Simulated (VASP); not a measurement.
# Bands of HfS₂ along high-symmetry lines by LDA, PBE and r²SCAN

HfS₂ (space group P3̄m1, No. 164), with a = 3.635 Å and c = 5.837 Å. The same cell and path were run with LDA, PBE and r²SCAN in VASP. Each set has its zero at its own valence-band top.

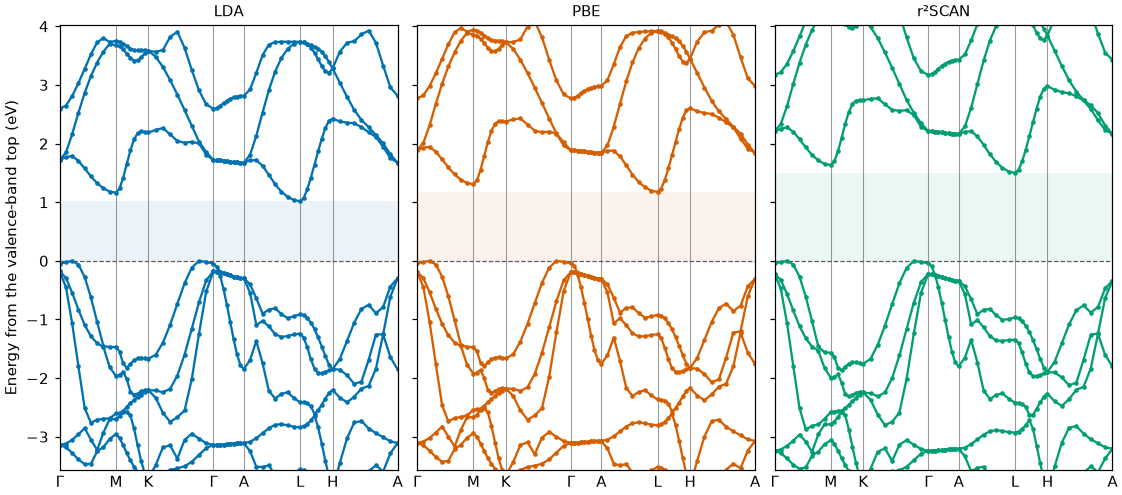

| functional | gap on the path (eV) | smallest vertical gap (eV) | valence top | conduction bottom |
| --- | --- | --- | --- | --- |
| LDA | 1.02 | 1.76 | between Γ and M (about 22 % of the way from Γ) | L |
| PBE | 1.18 | 1.93 | between Γ and M (about 22 % of the way from Γ) | L |
| r²SCAN | 1.50 | 2.25 | between Γ and M (about 22 % of the way from Γ) | L |

r²SCAN gives the widest gap on this path, 1.50 eV, and LDA the narrowest, 1.02 eV: 0.48 eV apart. Both band edges stay at the same points. Spin–orbit coupling is left out; with Hf in the crystal it would split and shift some of these bands, gaps included.

Values given without a source come from calculations.

Wall times of the underlying runs (VASP, SCF and bands, HfS2, 3 atoms, k-mesh 8×8×4, cutoff 350 eV), all on 4 MPI ranks of AMD EPYC 7R43 (Zen 3), shared host:

| level | wall time |
| --- | --- |
| LDA | 31 s |
| PBE | 29 s |
| r2SCAN | 2.3 min |
